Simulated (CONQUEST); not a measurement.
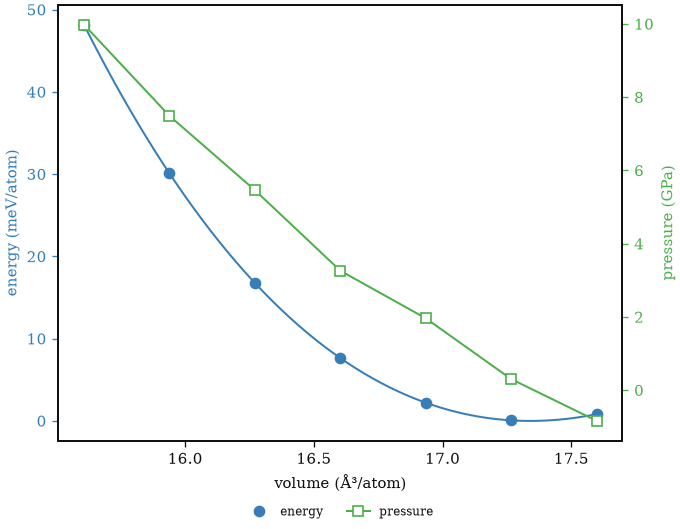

The plot gives the computed energy and pressure against volume for Al, space group Fm-3m (No. 225).

Cell as given: a = 2.864 Å, b = 2.864 Å, c = 4.050 Å, α = 90.00°, β = 90.00°, γ = 90.00°; 2 atoms.

How it was computed, with CONQUEST 1.3: DFT in numerical atomic orbitals with pseudopotentials, no spin polarisation; energies at scaled volumes of the given cell, shape and fractions fixed, counted from the fit's minimum, third-order Birch-Murnaghan fit. Level: PBE.

- k mesh: 9×9×7
- occupations: Fermi–Dirac
- smearing width: 0.05 eV
- potentials: PseudoDojo NC PBE
- program settings: basis DZ, grid points 32,32,40

How stiff is the solid, and where is its volume at rest?

Answer. A third-order Birch–Murnaghan fit gives V0 = 17.34 Å³/atom, B0 = 71.1 GPa and B′ = 5.4.

Read off the course of the pressure.

Answer. It falls from 9.98 GPa at volume 15.61 Å³/atom to −0.84 GPa at 17.60 Å³/atom, and changes sign near 17.35 Å³/atom.

Caveats: small atomic basis.

The PBE equation of state behind this needed 2.2 min (wall time) on one thread of Intel Xeon Platinum 8375C (Ice Lake). The host was shared with other jobs, which can slow a run.
